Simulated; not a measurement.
Consider RbCl, space group Pm-3m.

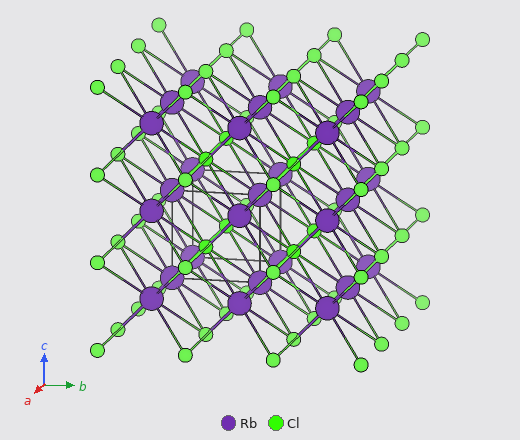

The structure (rubidium purple, chlorine green). 2×2×2 cells are drawn. Some periodic images of atoms are drawn too.

```cif
data_structure
_symmetry_space_group_name_H-M 'P 1'
_symmetry_Int_Tables_number 1
_cell_length_a 3.7847
_cell_length_b 3.7847
_cell_length_c 3.7847
_cell_angle_alpha 90.000
_cell_angle_beta 90.000
_cell_angle_gamma 90.000
_cell_volume 54.21
loop_
_atom_site_label
_atom_site_type_symbol
_atom_site_fract_x
_atom_site_fract_y
_atom_site_fract_z
_atom_site_occupancy
Rb1 Rb 0.00000 0.00000 0.00000 1
Cl2 Cl 0.50000 0.50000 0.50000 1
```

Computed with an electronic-structure code: DFT LDA, scalar-relativistic, plane waves, PAW. Run with cutoff 420 eV, 8×8×8 k-mesh, fixed occupations, 4×4×4 q-mesh.

Q: Give the ε₀ (ions relaxed, fixed cell) at this level of theory.

Cubic symmetry reduces a second-rank tensor to one number. Polar modes add to the electronic screening, so the static value lies above ε∞ (2.90 on average), here by 3.83. The ε₀ (ions relaxed, fixed cell) is isotropic, 6.73.

ε₀ (ions relaxed, fixed cell):

```
6.73 0.00 0.00
0.00 6.73 0.00
0.00 0.00 6.73
```

Wall times in the study that this comes from, which may hold more runs than are used here (LDA, RbCl, 2 atoms, cutoff 420 eV), all on 2 threads of AMD EPYC 9R45 (Zen 5), shared host:

| run | k-mesh | q-mesh | runs | wall time |
| --- | --- | --- | --- | --- |
| SCF | 4×4×4 | – | 1 | 0.31 s |
| cell relaxation | 6×6×6 | – | 2 | 2.2 to 2.5 s each |
| cell relaxation | 8×8×8 | – | 1 | 2.1 s |
| DFPT phonons | 8×8×8 | 4×4×4 | 6 | 1.7 to 2.1 min each |
| SCF | 8×8×8 | – | 5 | 0.74 to 1.2 s each |

[Logs are printed without paths, hosts, clocks, repeated set-up lines and the standing remarks that a program may print on its own settings, such as how far it seeks lower states.]

[Hosts, paths, dates, database ids (printed as entryN), source tags and the programs' standing remarks are cut or masked in the printed files.]

[A step with changed settings may run another functional than the one named; its input shows which.]
